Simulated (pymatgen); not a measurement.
# Powder pattern of In₂CdO₄

In₂CdO₄ is cubic, space group Fd3̄m (No. 227). What is shown is a simulation from the crystal structure: Mo Kα radiation (0.7107 Å), from 1° to 45°, kinematic theory, B factors of 0.5 to 1.2 Å². Lines under 0.5 % of the strongest are left out.

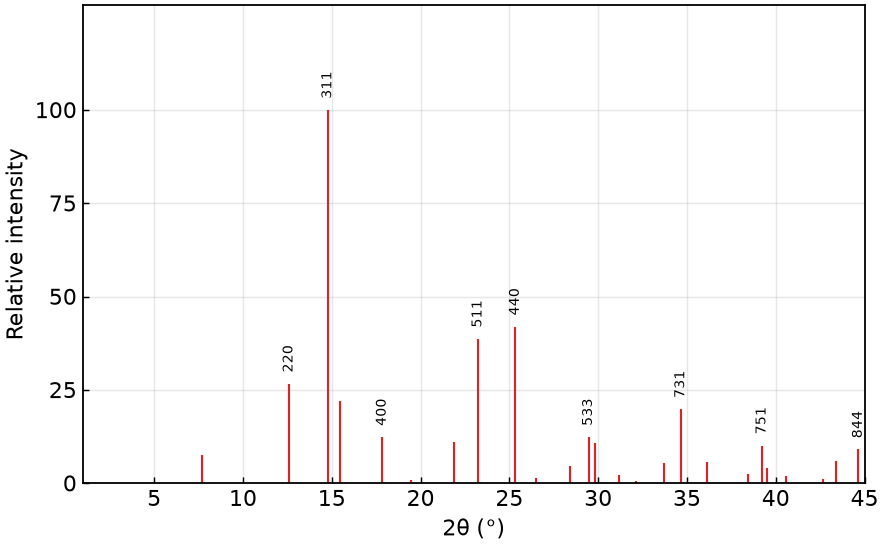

**Which spacing of lattice planes gives the strongest line?** d = λ / (2 sin θ) = 0.7107 / (2 × sin 7.390°) = 2.763 Å; the planes are (311).

**The line at 23.24° is (511). How long is the edge of the cubic cell?** a = d√27 = 1.764 × 5.196 = 9.17 Å.

**Where would the line at 23.24° stand with Co Kα radiation (1.79026 Å)?** The spacing stays at 1.764 Å, so sin θ = 1.79026 / (2 × 1.764) = 0.5074 and 2θ = 61.0°.

Cost of the run (pymatgen, X-ray powder pattern, CdIn2O4): 1.6 s of wall time on 1 thread of Arm Neoverse V1, shared host.
